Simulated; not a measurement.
## Single-point calculation, with input and output: TaAgO$_{3}$

The run: single-point calculation of TaAgO$_{3}$ (10 atoms in the cell). Method and program: DFT, PBE, plane waves, PAW, no spin polarisation.

The structure derives from an entry of the Crystallography Open Database. Figures and captions count atoms from 1; the log counts them from 0 in places.

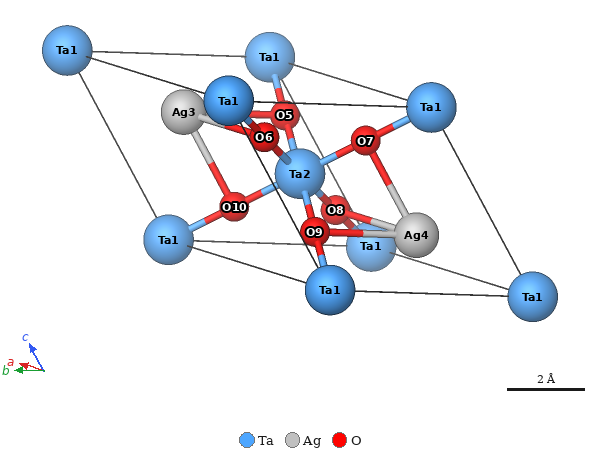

**Figure 1.** The structure as given in the input (ball-and-stick view of the reduced cell, seen at an oblique angle; atoms are numbered from 1 in the order of the input).

## Input
```yaml
crystal:
  lattice:
    - [2.8223246834, 1.6294699158, 4.6095050599]
    - [-2.8223246834, 1.6294699158, 4.6095050599]
    - [0.0, -3.2589398314, 4.6095050599]
  atoms:
    - { symbol: Ta, position: [0.00044, 0.00044, 0.00044] }
    - { symbol: Ta, position: [0.50044, 0.50044, 0.50044] }
    - { symbol: Ag, position: [0.25044, 0.25044, 0.25044] }
    - { symbol: Ag, position: [0.75044, 0.75044, 0.75044] }
    - { symbol: O, position: [0.7504365232, 0.7504434769, 0.25044] }
    - { symbol: O, position: [0.25044, 0.7504365232, 0.7504434769] }
    - { symbol: O, position: [0.7504434769, 0.25044, 0.7504365232] }
    - { symbol: O, position: [0.75044, 0.2504434769, 0.2504365232] }
    - { symbol: O, position: [0.2504434769, 0.2504365232, 0.75044] }
    - { symbol: O, position: [0.2504365232, 0.75044, 0.2504434769] }
basis:
  ecutwfc: 240.0
kpoints:
  mp_grid: { grid: [6, 6, 6] }
  band_path:
    path:
      - [[0.0, 0.0, 0.0], [0.5, 0.50004832, 4.832e-05], [1.00004832, 0.50014496, 0.50009664], [0.0, 0.0, 0.0], [1.00004832, 1.00014496, 1.00009664], [0.5, 0.50004832, 4.832e-05]]
      - [[1.00004832, 1.00014496, 1.00009664], [1.00004832, 0.50014496, 0.50009664]]
    npoints: 14
hamiltonian:
  xc: pbe
scf:
  occupations: { method: fixed }
  n_extra_bands: 25
output:
  forces: true
  stress: true
  eigenvalues: true
  populations: true
  dos: { projected: true, de: 0.02, nscf_kmesh: { grid: [9, 9, 9] } }
  bader: true
  write_density: true
  write_potential: true
  elf: true
  volumetric_format: npy
```

Hardware: 2 threads of Intel Xeon (Sapphire Rapids), 64 GiB of memory available, shared host.

Launched with:
```bash
dft run input.yaml --threads 2 --pin off --max-ram 5120MiB --backend cpu --events-out ev --progress --plain --runs-dir out
```

## The program's output
```
Warning: the atoms were moved onto the symmetric positions of the space group found under crystal.symmetry.tolerance 1.0e-5 (fractional; no operation is sought that the atoms, as they stand in a round, miss by more than twice it, and no atom is moved by as much as it), and the run uses the moved positions. Before a round's move an operation carried an atom to 3.93e-5 Å from where it should land, the largest such distance. Atom 4 (counting from 0) moved farthest, by 1.96e-5 Å; the longest move in fractions of the cell, of whichever atom, is 0.49 of the tolerance, in 1 round. To run the atoms as typed, lower crystal.symmetry.tolerance until the operations that they miss are no longer found, or set crystal.symmetry.detect: false (a key that needs symmetry detection or time reversal refuses this as the deck is read). The positions used, in the order of the run's atom list: position: [0.00044000001999999804, 0.00044000001999999804, 0.00044000001999999804]; position: [0.50044000002, 0.50044000002, 0.50044000002]; position: [0.25044000002, 0.25044000002, 0.25044000002]; position: [0.75044000002, 0.75044000002, 0.75044000002]; position: [0.75044000002, 0.75044000002, 0.25044000002]; position: [0.25044000002, 0.75044000002, 0.75044000002]; position: [0.75044000002, 0.25044000002, 0.75044000002]; position: [0.75044000002, 0.25044000002, 0.25044000002]; position: [0.25044000002, 0.25044000002, 0.75044000002]; position: [0.25044000002, 0.75044000002, 0.25044000002]; The lattice was moved too: crystal.lattice keeps the space group found at crystal.symmetry.tolerance 1.0e-5 only nearly: the operation that it misses by the most changes a squared length by the fraction 4.21e-11. The run uses the lattice that is a stretch of the typed one, with no rotation, onto the one that keeps every operation to a double's rounding (on a very oblique basis the stretch itself rounds by more); the deck's lattice vector that moved farthest moved by 5.76e-11 Å. To run the lattice as typed, set crystal.symmetry.detect: false, as for the atoms. crystal.lattice made exact, in Å and degrees: [[2.822324683427555, 1.6294699157507577, 4.609505059888217], [-2.822324683427555, 1.6294699157507577, 4.609505059888217], [0.0, -3.2589398314015154, 4.609505059923567]]. Pasted over the deck's crystal.lattice, beside positions in fractional coordinates, it runs the same cell (given as lengths and angles, that cell in the form's own orientation, a rigid turn of the misfit's size from the one run here, for which a checkpoint.post_process_only pass over this run's state can be refused: where this run relaxes nothing, give such a pass this deck's own crystal.lattice, as typed; behind a relaxation, as crystal.lattice, the state's own cell, identity.cell in its checkpoint.json), and a matrix so pasted ends this notice, except on a very skew basis of the lattice, where the rounding of the pasted numbers themselves can read as a misfit: the cell is then moved again, and that move is told again. The lattice as run is in this notice's lattice.as_run_ang field (Run.prep()["deck_notices"] in Python, the deck_notice line of an events file, deck_notices of dft run --dry-run=json, or deck_notices in record.json in the deck's checkpoint.write directory).
Warning: basis.ecutwfc = 240 eV is below the records' recommended 420 eV, and the density's cutoff is lower with it unless basis.ecutrho_ratio is high enough to keep the records' density cutoff: compare with a run at a higher cutoff
scf.n_extra_bands = 25 over 50 filled bands (N_el = 100.0): the run solves 75 bands
Engine: dft, x86_64-unknown-linux-gnu
Pseudopotentials: kind: paw
Pseudopotential: Ta, paw, valence charge 13, recommended cutoff 420 eV (normal), Ta.paw
Pseudopotential: Ag, paw, valence charge 19, recommended cutoff 420 eV (normal), Ag.paw
Pseudopotential: O, paw, valence charge 6, recommended cutoff 420 eV (normal), O.paw
Functional definition: PBE
  parameter kappa = 0.804
  parameter beta = 0.06672455060314922
  exchange = pbe_x(kappa = kappa, mu = beta*pi^2/3)
  correlation = pbe_c(beta = beta)
Crystal: 10 atoms, lattice volume = 127.192 Å³
Basis set: ecut = 240 eV, 1067 PW (Γ), exchange–correlation on 60×60×60 points (8 copies of the dense FFT grid, shifted against one another)
Bands: 75, of which v1, the nominal top of the filled ones, is band 50 counted from 1 (49 counted from 0)
Symmetry: 24 space group operations
Space group: R-3m (ITA 166), of the structure as read, at distance tolerance 5.0e-5 Å
k-points: 32 of 216
Non-local potential: Ta, projectors of the file, l = 0: 3, l = 1: 2, l = 2: 2, l = 3: 1
Non-local potential: Ag, projectors of the file, l = 0: 3, l = 1: 2, l = 2: 2, l = 3: 1
Non-local potential: O, projectors of the file, l = 0: 2, l = 1: 2, l = 2: 1
PAW form: soft (Blöchl's): semilocal exchange-correlation on the pseudo side does not see the compensation charge
PAW one-centre angular grid: Ta, 590 points (default); XC on 64 Gauss nodes
PAW one-centre angular grid: Ag, 590 points (default); XC on 64 Gauss nodes
PAW one-centre angular grid: O, 110 points (default); XC on 64 Gauss nodes
Initial density: superposition of atomic densities (neutral atoms: chi_scale 0, normalization atom), corrected by the library's trained network
Initial wavefunctions: pseudopotential atomic-orbital guess
Functional: x = pbe(κ = 0.804, μ = 0.2195149727645171), c = pbe(β = 0.06672455060314922)
SCF iter   1: F=—  HF=-38438.076101 eV  |F-HF|=—  |Δ(HF+E_count)|=         —  Δρ=6.84e-2  dr2=2.31e0  ethr=1.77e-3  ⟨swp⟩=4.0  Hψ=7389  notcnv=0  defer=643
preconditioner: auto → Resta (q_TF=auto, 2.621 Å⁻¹)  ε∞=4.6  [insulator: Δε(μ)=1.332 eV  Ē_g=14.243 eV  n_scr=50 (ndim 8)  ℏωp=27.2 eV  f_vac=0.006  ε∞_Penn≈4.6]
SCF iter   2: F=—  HF=-38437.475478 eV  |F-HF|=—  |Δ(HF+E_count)|=   6.01e-1  Δρ=2.26e-2  dr2=2.70e-1  ethr=1.77e-3  ⟨swp⟩=2.0  Hψ=3937  notcnv=0  defer=698
SCF iter   3: F=—  HF=-38437.476287 eV  |F-HF|=—  |Δ(HF+E_count)|=   8.09e-4  Δρ=1.20e-2  dr2=4.23e-2  ethr=2.70e-4  ⟨swp⟩=2.0  Hψ=2798  notcnv=0  defer=729
SCF iter   4: F=—  HF=-38437.489173 eV  |F-HF|=—  |Δ(HF+E_count)|=   1.29e-2  Δρ=2.41e-3  dr2=2.78e-3  ethr=4.23e-5  ⟨swp⟩=2.0  Hψ=2804  notcnv=0  defer=729
SCF iter   5: F=—  HF=-38437.489317 eV  |F-HF|=—  |Δ(HF+E_count)|=   1.44e-4  Δρ=3.90e-4  dr2=1.09e-4  ethr=2.78e-6  ⟨swp⟩=2.0  Hψ=2787  notcnv=0  defer=729
SCF iter   6: F=—  HF=-38437.489309 eV  |F-HF|=—  |Δ(HF+E_count)|=   7.43e-6  Δρ=4.11e-5  dr2=1.46e-6  ethr=1.09e-7  ⟨swp⟩=2.0  Hψ=2693  notcnv=0  defer=563
SCF iter   7: F=—  HF=-38437.488498 eV  |F-HF|=—  |Δ(HF+E_count)|=   8.12e-4  Δρ=2.57e-5  dr2=2.83e-7  ethr=1.00e-10  ⟨swp⟩=14.5  Hψ=18400  notcnv=0
SCF iter   8: F=-38437.488498 eV  HF=-38437.488498 eV  |F-HF|=1.25e-8  |Δ(HF+E_count)|=   9.17e-8  Δρ=4.07e-6  dr2=1.45e-8  ethr=1.00e-10  ⟨swp⟩=7.0  Hψ=10461  notcnv=0
SCF 1 converged in 8 iterations: F = -38437.488498 eV  dr2 = 1.45e-8
  greatest PAW one-centre occupation: 1.007 electrons in one spin orbital (limit 2), on the Ag atom at site 3 (counted from 0), in its partial waves of l = 1
NSCF: frozen V_eff on 86 k-points
NSCF: frozen V_eff on 85 k-points
SCF converged after 8 iterations
Free energy (F): -38437.488498 eV
Harris-Foulkes:  -38437.488498 eV  (|F-HF|=1.25e-8)
Internal energy: -38437.488498 eV  (E = F + TS)
E sigma→0 (E₀):  -38437.488498 eV
Fermi energy:    10.549713 eV
--- Per-component energies (eV) ---
  E_band       = -963.720198
  E_kinetic    = 2900.107208
  E_local      = -8331.632656  (includes V_loc(G=0)·N_el)
  E_nonlocal   = 418.295370
  E_hartree    = 3382.196901
  E_xc         = -1261.373250
  E_vxc        = -1457.753490  (∫ρ·V_xc dr)
  E_paw        = -25532.430002  (= ΣΔE_a)
  E_vpaw       = -1257.213739  (= ΣTr[D̂ρ^β])
  E_aug_tail   = 0.086295  (compensation charges beyond the density's cutoff)
  E_ewald      = -10012.738364
  E_smearing   = -0.000000  (= −TS)
  E_closure    = 0.000000  (closes the sum)
  Σ components = -38437.488498   (vs F -38437.488498, Δ=0.00e0)
--- Forces (eV/Å), atoms counted from 1 ---
  atom   1  Ta     0.00000000    -0.00000000    -0.00000000
  atom   2  Ta     0.00000000    -0.00000000    -0.00000000
  atom   3  Ag    -0.00000000     0.00000000    -0.00000000
  atom   4  Ag    -0.00000000     0.00000000    -0.00000000
  atom   5  O      0.00000000    -0.00000000    -0.00000000
  atom   6  O     -0.00000000    -0.00000000    -0.00000000
  atom   7  O     -0.00000000     0.00000000     0.00000000
  atom   8  O     -0.00000000    -0.00000000     0.00000000
  atom   9  O      0.00000000    -0.00000000     0.00000000
  atom  10  O     -0.00000000     0.00000000    -0.00000000
  max |Σ_I F_I| component: 1.59e-22 eV/Å
--- Stress (GPa, compression-positive) ---
        0.003992       0.000000      -0.000000
        0.000000       0.003992      -0.000000
       -0.000000      -0.000000      -0.009155
  P = ⅓ Tr σ = -0.0004 GPa (-0.004 kbar)
--- Band table (eV; the first three rows and the last of 32) ---
  k-point 0: bands = ["-79.0661", "-79.0613", "-57.3503", "-57.3490", "-42.4344", "-42.4344", "-42.4342", "-42.4069", "-42.4069", "-42.4066", "-23.8874", "-23.8874", "-23.8873", "-23.7880", "-23.7880", "-23.7878", "-7.7386", "-6.9731", "-6.9731", "-6.0737", "-6.0734", "-6.0734", "4.8052", "4.8052", "4.9309", "5.6734", "5.6735", "5.6735", "7.7159", "7.7161", "7.7161", "8.8963", "8.8963", "8.9394", "8.9394", "8.9400", "8.9620", "8.9620", "8.9624", "9.1662", "9.1662", "9.3780", "9.3780", "9.3784", "9.4962", "9.4964", "9.4964", "10.1406", "10.1409", "10.1409", "12.2805", "12.8595", "12.8596", "12.8596", "14.1249", "16.7579", "16.7579", "16.7584", "17.0874", "17.0874", "21.1517", "21.1528", "21.1528", "22.8530", "22.8886", "22.8887", "22.8887", "23.0179", "23.0179", "23.1188", "23.1188", "23.1196", "23.3142", "23.3142", "25.9543"]
  k-point 1: bands = ["-79.0636", "-79.0634", "-57.3503", "-57.3490", "-42.4257", "-42.4255", "-42.4236", "-42.4169", "-42.4167", "-42.4155", "-23.8782", "-23.8781", "-23.8743", "-23.8015", "-23.7991", "-23.7990", "-7.6413", "-6.9222", "-6.9222", "-6.2034", "-6.1368", "-6.1366", "5.0439", "5.0439", "5.1791", "5.7215", "5.8174", "5.8175", "7.3527", "7.5378", "7.5380", "8.3365", "8.3366", "8.8676", "8.8680", "8.9110", "8.9111", "8.9654", "9.0148", "9.0823", "9.1702", "9.1702", "9.2106", "9.2107", "9.3341", "9.6461", "9.6464", "10.1337", "10.3274", "10.3276", "12.6625", "13.2413", "13.2413", "13.3198", "14.4297", "16.4174", "16.5627", "16.5631", "17.5279", "17.5279", "20.2328", "20.9220", "20.9226", "21.8800", "21.9255", "21.9258", "22.6218", "22.6218", "23.7710", "23.8636", "23.8640", "24.2620", "24.3991", "24.3995", "25.8455"]
  k-point 2: bands = ["-79.0657", "-79.0655", "-57.3500", "-57.3493", "-42.4361", "-42.4301", "-42.4299", "-42.4299", "-42.4298", "-42.4297", "-23.8680", "-23.8648", "-23.8647", "-23.8228", "-23.8207", "-23.8206", "-7.3699", "-6.7716", "-6.7715", "-6.5461", "-6.3202", "-6.3200", "5.6041", "5.6068", "5.6069", "5.9764", "6.1540", "6.1541", "6.6119", "7.0594", "7.0596", "7.5479", "7.5480", "7.9033", "8.6198", "8.6202", "8.6479", "8.6480", "8.9775", "8.9777", "9.1148", "9.1149", "9.1954", "9.1986", "9.4730", "9.9840", "10.0409", "10.0412", "10.3844", "10.3845", "13.2531", "14.0816", "14.0818", "14.5251", "14.9221", "15.6651", "15.9019", "15.9023", "18.6235", "18.6235", "19.1394", "20.4826", "20.4830", "20.5621", "21.1013", "21.1018", "21.6261", "21.6262", "24.4436", "24.9761", "25.1011", "25.1013", "25.6013", "25.6019", "26.4249"]
  k-point 31: bands = ["-79.0640", "-79.0640", "-57.3496", "-57.3496", "-42.4307", "-42.4307", "-42.4198", "-42.4198", "-42.4198", "-42.4198", "-23.8435", "-23.8435", "-23.8380", "-23.8380", "-23.8380", "-23.8380", "-6.9692", "-6.9692", "-6.5512", "-6.5512", "-6.5512", "-6.5512", "6.0443", "6.0443", "6.3658", "6.3658", "6.3658", "6.3658", "6.7824", "6.7824", "6.7824", "6.7824", "6.8509", "6.8509", "8.5349", "8.5349", "8.5349", "8.5349", "9.0818", "9.0818", "9.0818", "9.0818", "9.2676", "9.2676", "9.7418", "9.7418", "10.3623", "10.3623", "10.3623", "10.3623", "14.1492", "14.1492", "15.0494", "15.0494", "15.0494", "15.0494", "15.5158", "15.5158", "19.2700", "19.2700", "19.9452", "19.9452", "19.9452", "19.9452", "20.8727", "20.8727", "20.8727", "20.8727", "24.7523", "24.7523", "26.2253", "26.2253", "26.2253", "26.2253", "27.8279"]
--- Löwdin populations: 10 sites ---
  site symbol       q [e]
     0     Ta     11.3314
     1     Ta     11.3314
     2     Ag     18.2619
     3     Ag     18.2619
     4      O      6.7522
     5      O      6.7522
     6      O      6.7522
     7      O      6.7522
     8      O      6.7522
     9      O      6.7522
  spilling = 0.003002 (of n_electrons = 100.000000)
--- Bader charges: 10 sites ---
  site symbol  charge [e]  shift [e]
     0     Ta      2.8134     0.0044
     1     Ta      2.8134     0.0044
     2     Ag      0.8029     0.0000
     3     Ag      0.8029     0.0000
     4      O     -1.2055     0.0015
     5      O     -1.2055     0.0015
     6      O     -1.2055     0.0015
     7      O     -1.2054     0.0015
     8      O     -1.2054     0.0015
     9      O     -1.2054     0.0015
  estimated error of the sums over rays = 8.1e-4 e
```

## File bader_charges.tsv
```
# site	symbol	x_ang	y_ang	z_ang	partial_charge_e	electrons	volume_ang3	relative_density_drop	shared_charge_e	partial_wave_shift_e
# quadrature_error_electrons = 8.1e-4
0	Ta	0.0000	0.0000	0.0061	2.81344	70.18656	9.88	-	2.81344	0.00438
1	Ta	0.0000	0.0000	6.9203	2.81343	70.18657	9.88	-	2.81343	0.00438
2	Ag	0.0000	0.0000	3.4632	0.80294	46.19706	16.71	-	0.80294	0.00000
3	Ag	0.0000	0.0000	10.3775	0.80293	46.19707	16.71	-	0.80293	0.00000
4	O	0.0000	1.6295	8.0727	-1.20546	9.20546	12.33	-	-1.20546	0.00146
5	O	-1.4112	-0.8147	8.0727	-1.20549	9.20549	12.34	-	-1.20549	0.00146
6	O	1.4112	-0.8147	8.0727	-1.20549	9.20549	12.34	-	-1.20549	0.00146
7	O	1.4112	0.8147	5.7680	-1.20543	9.20543	12.33	-	-1.20543	0.00146
8	O	0.0000	-1.6295	5.7680	-1.20543	9.20543	12.33	-	-1.20543	0.00146
9	O	-1.4112	0.8147	5.7680	-1.20544	9.20544	12.33	-	-1.20544	0.00146
```

## Key numbers

- outcome: converged
- space group (tolerance 0.01 Å): Pm-3m (221)
- electrons treated: 100
- free energy: −38437.4885 eV
- Fermi energy: 10.550 eV
- gap on the k-point mesh: 1.73 eV
- gap on the band path: 1.73 eV
- pressure: 0.00 GPa
- largest force (length of the vector): under 0.001 eV/Å
- wall time: 51 s (CPU time 1.7 min)
- peak memory: 0.56 GiB

These settings are looser than, or depart from, a standard set-up, so the numbers are not reference values for this system. Warnings of the run: the cutoff is below the recommended one; the structure was made exactly symmetric. Spin–orbit coupling is left out, which matters for Ta.
